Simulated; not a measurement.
# The substitutional impurity Y_Zr in ZrO2 (P2_1/c) at charge 0, part 2 of 2

How does the lattice of ZrO2 (P2_1/c) respond to Y_Zr at charge 0, and which states lie at the filling edge? The model is a cell of 96 host atoms with 1 Zr taken out and 1 Y put in.

Plane-wave PAW DFT, r2SCAN; relaxation and single points of a defect supercell.

So far: Set-up; Geometry, r2SCAN.

**2. Geometry, r2SCAN (continued)**

Level of this step: plane-wave PAW DFT, r2SCAN; relaxation of all atoms of a defect supercell; PAW set soft_1.

Step by step:

```
step  energy less that of the first step (eV)  largest force component (eV/Å)
   1                                   0.0000                          3.0388
   2                                  -2.2786                          0.9032
   3                                  -2.8472                          0.2405
   4                                  -2.8502                          0.2631
   5                                  -2.8667                          0.0328
   6                                  -2.8671                          0.0142
```

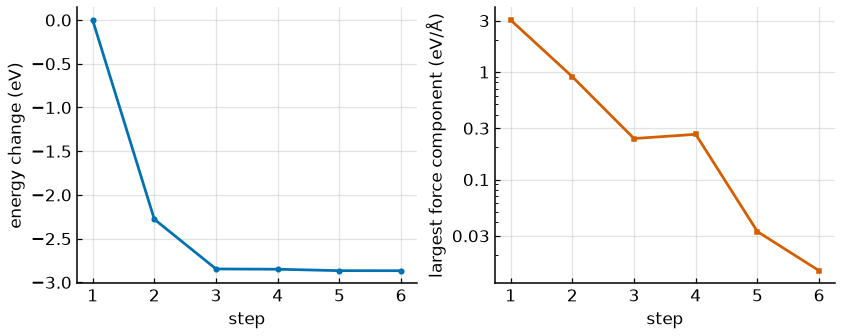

Energy and largest force along the relaxation.

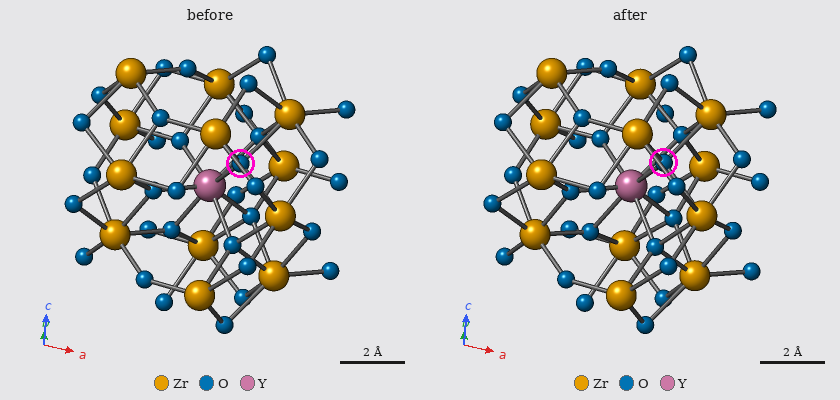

Before and after: the atoms that start within 5 Å of the centre. O68, which moves most, is ringed if it is among them.

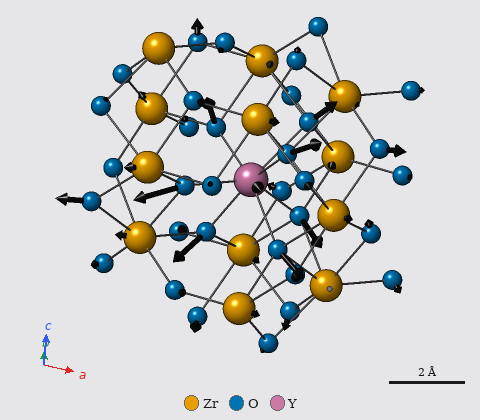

Displacements in the relaxation from the typed sites near the centre, exaggerated, the mean shift taken out; the longest in the cell stands for 0.12 Å.

The atoms that moved most (Å, from the sites as typed, ahead of the random displacement, the mean shift of all atoms taken out):

```
atom      dx      dy      dz  length
 O68   0.062  -0.081   0.071   0.124
 O24  -0.103  -0.047  -0.048   0.123
 O77  -0.050   0.036  -0.098   0.115
 O91   0.068   0.047  -0.073   0.110
 O90  -0.032   0.090   0.032   0.100
 O58   0.066  -0.062  -0.031   0.096
 O93   0.047   0.035   0.047   0.075
 O10  -0.073  -0.015  -0.008   0.075
```

The largest force component ends at 0.0142 eV/Å, within the tolerance of 0.02 eV/Å. The energy fell by 2.87 eV, counted from the randomly displaced start.

Neighbours of Y88 at the end:

```
atom  distance (Å)
 O24         2.176
 O90         2.191
 O68         2.241
 O91         2.292
 O77         2.297
 O58         2.322
 O93         2.344
 Zr1         3.380
```

**3. Levels and charges at this geometry**

The relaxed structure is kept and the sampling changed to a 2×2×2 shifted mesh. This run also reports how far each state near the gap is spread, and the spin density at the nuclei.

The sampling is now a 2×2×2 shifted mesh.

File q0_M1.point/input.yaml:

```yaml
crystal:
  checkpoint: "../q0_M1.relax.run"
  host: checkpoint
basis:
  ecutwfc: 500
  xc_grid: 2
hamiltonian:
  xc: r2scan
  pseudopotentials: { kind: paw, paw: { folder: soft_1 } }
kpoints:
  mp_grid: { grid: [2, 2, 2], shift: [0.5, 0.5, 0.5] }
magnetization:
  spin_polarized: true
  initial_magnetization: 1
  spin_locking: { lock_magnetization: hard }
scf:
  occupations: { method: fermi_dirac, width: 0.01 }
  max_iter: 60
output:
  forces: true
  eigenvalues: true
  charged_corrections:
    epsilon: [[5.41, 0.0, 0.17], [0.0, 5.46, 0.0], [0.17, 0.0, 5.06]]
    static_epsilon: [[24.57, 0.0, 1.56], [0.0, 22.75, 0.0], [1.56, 0.0, 17.9]]
    defect_position: [0.638072, 0.521056, 0.60488]
  eigenstates: { localisation: true }
  populations: true
  efg: {}
  band_densities: [{ bands: [v1, v1] }, { bands: [c1, c1] }]
  write_density: true
  write_potential: true
  volumetric_format: npy
checkpoint:
  read: "../q0_M1.relax.run"
  write: "../q0_M1.point.run"
  compress: false
  write_wavefunctions: false
  write_every: 100000
```

Run with:

```console
> dft run input.yaml --threads 4 --pin off --max-ram 15073MiB --backend cpu --events-out ev --progress --plain --runs-dir out
```

Numbers of over 12 decimals in the logs are rounded to 6 here.

Output:

```text
[...]
crystal.checkpoint: the structure is that of <dir>, a `relax` run, at its step 6: its result, under r2scan at a charge of 0 e; 96 atoms read, 0 with a starting moment; crystal.structure_sha256 for this input is
Y, Zr: output.efg is read without spin–orbit coupling, which moves field gradients at and beside such atoms by some per cent and up to a factor of two; PAW files take it under magnetization.noncollinear and magnetization.spin_orbit
[...]
Crystal: 96 atoms, lattice volume = 1132.759 Å³
Basis set: ecut = 500 eV, 28759 PW (Γ), exchange–correlation on 160×160×160 points (8 copies of the dense FFT grid, shifted against one another)
Bands: 480, of which v1, the nominal top of the filled ones, is band 384 counted from 1 (383 counted from 0)
Symmetry: 1 space group operations
[...]
k-points: 4 of 8 (time reversal used)
[...]
Stability of the state it starts from, as read at its close in the collinear treatment: not read, because the mixer in use, unlike msr1, does not test its closes by its own steps (another_mixer); its run was given moments
Starting moments: Σ|m| = 1 μB on 96 of 96 sites; this step starts from the density that it was given
[...]
SCF iter   9: F=-170486.235904 eV  HF=-170486.235904 eV  |F-HF|=2.76e-9  |Δ(HF+E_count)|=   2.16e-8  Δρ=4.65e-7 (↑4.28e-7 ↓4.65e-7)  dr2=5.52e-9  dr2_τ=1.20e-10  dr2_m=1.28e-10  M=1.000 μB ∫|m|=1.318 μB  ethr=5.95e-12  ⟨swp⟩=7.0  Hψ=19090  notcnv=0
SCF 1 converged in 9 iterations: F = -170486.235904 eV  dr2 = 5.52e-9
[...]
this state was not tested for a lower state beside it, because the mixer in use, unlike msr1, does not test its closes by its own steps (another_mixer; see scf.mixing.algorithm and scf.lower_state_search)
SCF converged after 9 iterations
Magnetization: 1.0000 μB (384.0000 up, 383.0000 down)
Absolute magnetization: 1.3181 μB (∫|ρ↑−ρ↓|, with the PAW one-centre terms)
[...]
Per-site moments (μB) at R_I (Å): [(-0.00415779, 0.849440), (-0.00287878, 0.850524), (-0.000133045, 0.846215), [... 93 left out ...]
Free energy (F): -170486.235904 eV
[...]
Internal energy: -170486.235464 eV  (E = F + TS)
E sigma→0 (E₀):  -170486.235684 eV
Entropy (-TS):   -0.000441 eV (-0.005 meV/atom)
Fermi energy:    9.960184 (↑ 12.094535, ↓ 9.957463) eV
[...]
--- Forces (eV/Å), atoms counted from 1 ---
  atom   1  Zr    -0.00964537    -0.00667544     0.00442184
  atom   2  Zr     0.00107185     0.01569324     0.00620212
  [... 21 atoms left out ...]
  atom  24  O     -0.01204473    -0.01266724    -0.00380282
  [... 33 atoms left out ...]
  atom  58  O     -0.00598899     0.00039609    -0.00582727
  [... 9 atoms left out ...]
  atom  68  O      0.00531389    -0.00110777     0.00961221
  [... 8 atoms left out ...]
  atom  77  O      0.00967462     0.01433480     0.00311500
  [... 9 atoms left out ...]
  atom  87  Zr     0.00660134    -0.01168011    -0.00481712
  atom  88  Y     -0.00170471    -0.00003264    -0.00234388
  [... 1 atom left out ...]
  atom  90  O     -0.00666336    -0.00314265     0.00385176
  atom  91  O      0.00167470    -0.00604233     0.00603198
  [... 1 atom left out ...]
  atom  93  O     -0.00266380    -0.00132636    -0.00410436
  [... 3 atoms left out ...]
  max |Σ_I F_I| component: 1.59e-3 eV/Å
--- PAW observables at the nuclei: V_zz in 10²¹ V/m², potentials from the cell's mean, atoms counted from 1 ---
  atom   1  Zr V_zz =    +5.648216   η = 0.1938   by run symmetry: allowed
            electrostatic potential = -5924.646246 V   contact ρ = 508398.527926 e/Å³   contact ρ_s (e/Å³): all electrons -0.053951, valence -0.060633
  [... 44 lines on atoms farther from the defect left out ...]
  atom  24  O  V_zz =    -2.661821   η = 0.5599   by run symmetry: allowed
[...]
atom  58  O  V_zz =    +0.813417   η = 0.2873   by run symmetry: allowed
[...]
atom  68  O  V_zz =    -2.055389   η = 0.5461   by run symmetry: allowed
[...]
atom  77  O  V_zz =    -2.999984   η = 0.7161   by run symmetry: allowed
[...]
atom  87  Zr V_zz =    +5.361123   η = 0.3373   by run symmetry: allowed
[...]
atom  88  Y  V_zz =    +5.385877   η = 0.0801   by run symmetry: allowed
[...]
atom  90  O  V_zz =    +2.207782   η = 0.5191   by run symmetry: allowed
[...]
atom  91  O  V_zz =    -1.610058   η = 0.3409   by run symmetry: allowed
[...]
atom  93  O  V_zz =    -2.548536   η = 0.3876   by run symmetry: allowed
[...]
--- Band table (eV; the first three rows and the last of 8) ---
[...]
[... further k-points left out ...]
--- Löwdin populations: 96 sites ---
  site symbol       q [e]    m [muB]
     0     Zr     10.4490    -0.0142
     1     Zr     10.4470    -0.0099
  [... 21 atoms left out ...]
    23      O      6.6673     0.0655
  [... 33 atoms left out ...]
    57      O      6.7241     0.0015
  [... 9 atoms left out ...]
    67      O      6.7274     0.0017
  [... 8 atoms left out ...]
    76      O      6.6644     0.1023
  [... 9 atoms left out ...]
    86     Zr     10.4435    -0.0122
    87      Y      9.8822    -0.0086
  [... 1 atom left out ...]
    89      O      6.6590     0.1009
    90      O      6.7383     0.0017
  [... 1 atom left out ...]
    92      O      6.7376     0.0015
  [... 3 atoms left out ...]
  spilling = 0.004114 (of n_electrons = 767.000000)
--- Band densities, each state counted as filled ---
  window                                       electrons  max residual (eV)  cut levels
  bands: [v1, v1]                    1.000000 + 1.000000             9.6e-7           0
  bands: [c1, c1]                    1.000000 + 1.000000             6.9e-5           0
```

Elapsed: 12 min, on 4 threads of Arm Neoverse V2, shared host; peak memory 12 GiB.

Under r2SCAN at a 2×2×2 shifted mesh the largest force component on this structure is 0.02 eV/Å.

From eigenstates.tsv, first k-point; energies on the run's zero. The participation number counts the atoms that a state is spread over, of 96; bands count from 0.

```
spin  band  energy (eV)  occupation  participation  largest share on  share
down   377        9.596        1.00           38.5               O77   0.08
down   378        9.613        1.00           43.3               O77   0.05
down   379        9.646        1.00           32.7               O90   0.07
down   380        9.703        1.00           47.6               O24   0.06
down   381        9.779        1.00           31.2               O90   0.06
down   382        9.893        1.00           20.7               O71   0.07
down   383       10.012        0.00           19.0               O77   0.08
down   384       14.318        0.00           59.3              Zr28   0.03
down   385       14.412        0.00           61.7              Zr16   0.03
down   386       14.516        0.00           59.3               Zr1   0.03
down   387       14.617        0.00           51.5              Zr16   0.04
  up   378        9.545        1.00           47.8               O77   0.06
  up   379        9.565        1.00           47.4               O71   0.05
  up   380        9.660        1.00           50.6               O71   0.04
  up   381        9.677        1.00           44.7               O71   0.05
  up   382        9.754        1.00           21.6               O77   0.06
  up   383        9.891        1.00           20.6               O71   0.07
  up   384       14.320        0.00           59.2              Zr28   0.03
  up   385       14.413        0.00           61.6              Zr16   0.03
  up   386       14.515        0.00           59.3               Zr1   0.03
  up   387       14.617        0.00           51.3              Zr16   0.04
  up   388       14.638        0.00           41.7              Zr28   0.05
```

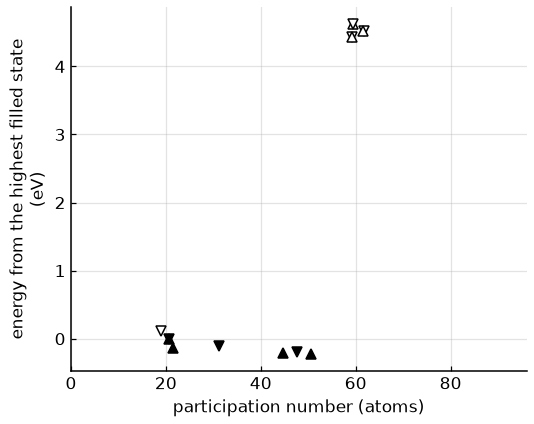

States next to the filling edge at the first k-point: energy against spread. Filled marks are occupied, open marks empty; triangles up and down are the spins.

Under r2SCAN at the first k-point of a 2×2×2 shifted mesh, the highest filled state is spin down, spread over 21 of 96 atoms, and the lowest empty one, 0.12 eV above it, is spin down, spread over 19 of 96 atoms.

Löwdin populations of the atoms near the centre, and their excess over far atoms of the same element, which can also hold differences between inequivalent host sites (the log counts sites from 0):

```
atom  distance from the centre (Å)  electrons  excess
 Y88                          0.04      9.882       -
 O90                          2.15      6.659  -0.066
 O24                          2.19      6.667  -0.058
 O68                          2.27      6.727   0.002
 O91                          2.28      6.738   0.013
 O77                          2.28      6.664  -0.061
 O93                          2.33      6.738   0.012
 O58                          2.36      6.724  -0.001
```

The largest moments in the atoms' spheres: O77 0.09, O90 0.09, O48 0.07, O35 0.07, O11 0.07, O78 0.07 μB.

Isotropic hyperfine couplings from the contact spin densities (Fermi contact term with core polarisation, no dipolar part), the largest:

```
atom  isotope  distance from the centre (Å)  contact spin density (e/Å³)  A (MHz)
 O77      17O                          2.28                       0.0985     -8.8
 O90      17O                          2.15                       0.0979     -8.8
 O35      17O                          4.58                       0.0798     -7.2
 O48      17O                          4.51                       0.0794     -7.1
 O11      17O                          3.74                       0.0771     -6.9
 O78      17O                          4.85                       0.0741     -6.7
 O66      17O                          3.96                       0.0684     -6.1
 O89      17O                          3.75                       0.0677     -6.1
 O36      17O                          6.96                       0.0676     -6.1
 O53      17O                          5.01                       0.0644     -5.8
```

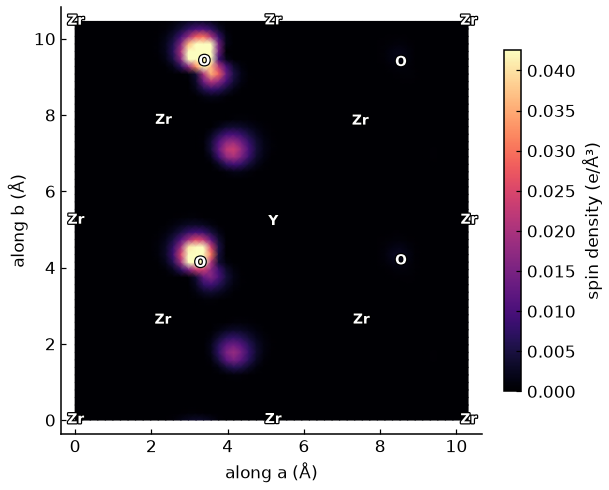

Spin density in the ab plane at fractional z = 0.605, through the centre, with atoms of Zr and O and Y within 0.45 Å of it.

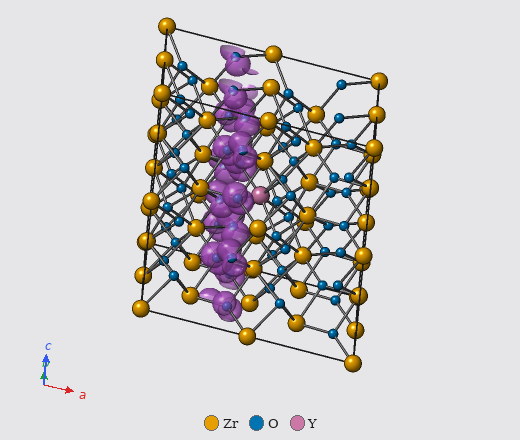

Surface of spin density = 0.0083 e/Å³, which holds about 70 % of the integral of its size. Bonds to atoms that aren't drawn are left out.

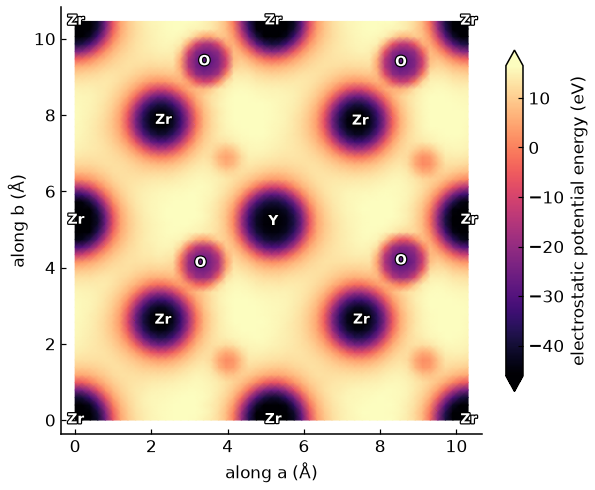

Electrostatic potential energy in the ab plane at fractional z = 0.605, through the centre, with atoms of Zr and O and Y within 0.45 Å of it. With pseudopotentials it is smooth inside the atoms' cores, unlike the true potential.

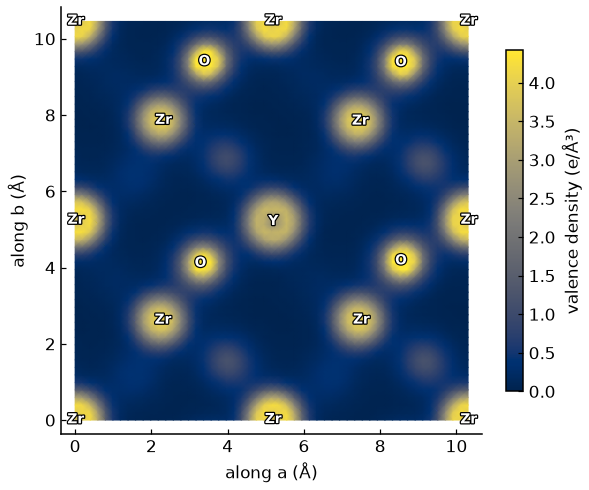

Valence density in the ab plane at fractional z = 0.605, through the centre, with atoms of Zr and O and Y within 0.45 Å of it. It is the smooth field of the valence electrons, not physical close to the nuclei.

From the caveats of place-levels on the r2SCAN run of this state at a 2×2×2 shifted mesh, each cut to its opening words:

- charge 0 (1 μB): its displacements don't fall off away from the defect: farther atoms stand 0.013 Å off the host's places
- charge 0 (1 μB): flagged: stability check not made

**4. Outcome**

```
charge                                                                 : 0
total moment                                                           : 1.00 μB, locked in the input
energy gained in the first finished relaxation of this state as set up : 2.87 eV, from the randomly displaced start
largest displacement from the ideal sites                              : 0.12 Å
neighbours of Y88                                                      : O 2.18, O 2.19, O 2.24, O 2.29, O 2.30, O 2.32, O 2.34 Å
move of Y88 off its site                                               : 0.04 Å
highest filled state at the first k-point                              : spin down, spread over 21 of 96 atoms
lowest empty state at the first k-point                                : 0.12 eV above it, spin down, spread over 19 of 96 atoms
largest moment in an atom's sphere                                     : 0.09 μB on O77; 1 other comes within a tenth of that
largest contact hyperfine coupling                                     : -8.8 MHz (17O, O77)
```

In words: At charge 0 the cell relaxes by 2.87 eV from its start (a figure that depends in part on that start) in its first finished relaxation; after the last one (r2SCAN) atoms stand up to 0.12 Å from the ideal sites; at the first k-point the highest filled state is spread over 21 of 96 atoms and the lowest empty one lies 0.12 eV above it. place-levels (r2SCAN) holds charge 0 at 1 μB, and puts (+1/0) at -0.04 eV (with band filling) and (0/−1) at 0.03 eV above the valence top, with a gap of 4.16 eV. The energy fell by 2.867 eV from the randomly displaced start; against the sites as typed, O68 ends farthest off, by 0.12 Å, once the mean shift is taken out. What this leaves open: r2SCAN makes the gap too small and tends to spread out bound carriers.

[Logs are printed without paths, hosts, clocks, repeated set-up lines and the standing remarks that a program may print on its own settings, such as how far it seeks lower states.]

[Hosts, paths, dates, database ids (printed as entryN), source tags and the programs' standing remarks are cut or masked in the printed files.]

[A defect's name tells the site on which it was built; relaxed atoms can leave that site.]

[For some hosts the program warned that the k-mesh of the response run may be too coarse for force constants and the static dielectric constant; such warnings are not shown here.]
